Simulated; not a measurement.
# Magnons of CaMn₂Bi₂

CaMn₂Bi₂ (space group P3̄m1, No. 164); a = 4.626 Å and c = 7.729 Å. Magnons computed with PBEsol, from exchange couplings between the atomic moments.

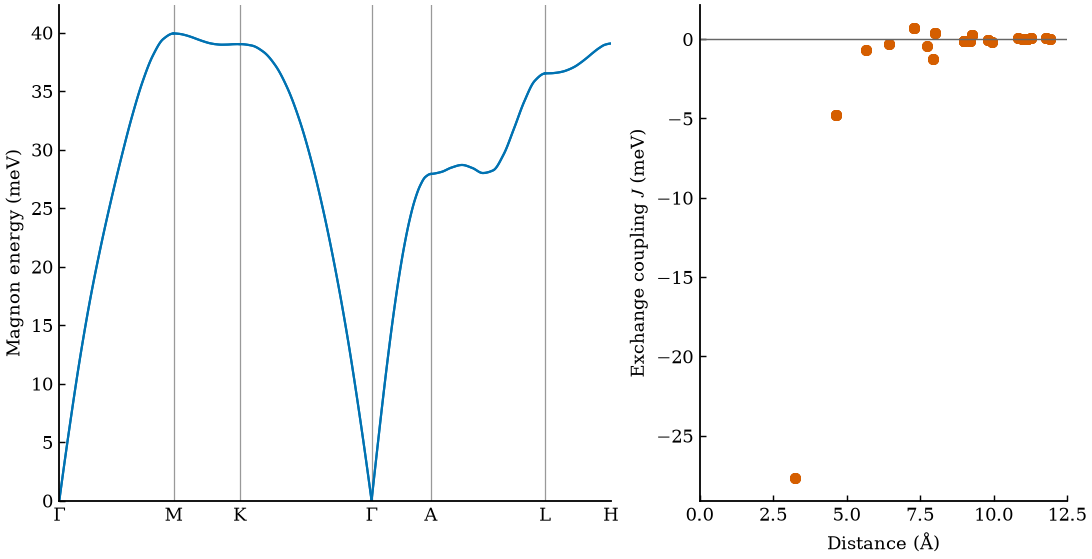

The order computed is antiferromagnetic, with moments of 4.08 μB on Mn. Of the magnetic orders that were compared for this material it has the lowest energy; the real crystal may still order differently. Two branches, one for each magnetic atom of the cell and coinciding, reach up to 39.9 meV, at M. From Γ towards M the energy starts out roughly in proportion to the wavevector, as it should in an antiferromagnet. The right-hand panel shows the strongest couplings. The largest, −27.7 meV between Mn atoms 3.26 Å apart, favours antiparallel moments. Energies are minus the sum of J e·e′ over all pairs, each counted twice, with unit vectors e. The energy of a magnon is set by couplings divided by the moment that turns. Here that is 4.4 μB an atom, more than the 4.1 μB inside the region counted as the atom: part of the spin density lies outside it. Spin–orbit coupling, which would open a small gap at Γ, is left out.

Cost of the run (SCF, exchange couplings and bands, from a saved state, PBEsol, spin-polarised, CaMn2Bi2, 5 atoms, k-mesh 12×12×6, cutoff 420 eV): 25 min of wall time on 4 threads of Arm Neoverse V2, shared host. The earlier runs whose files it reads are not counted.
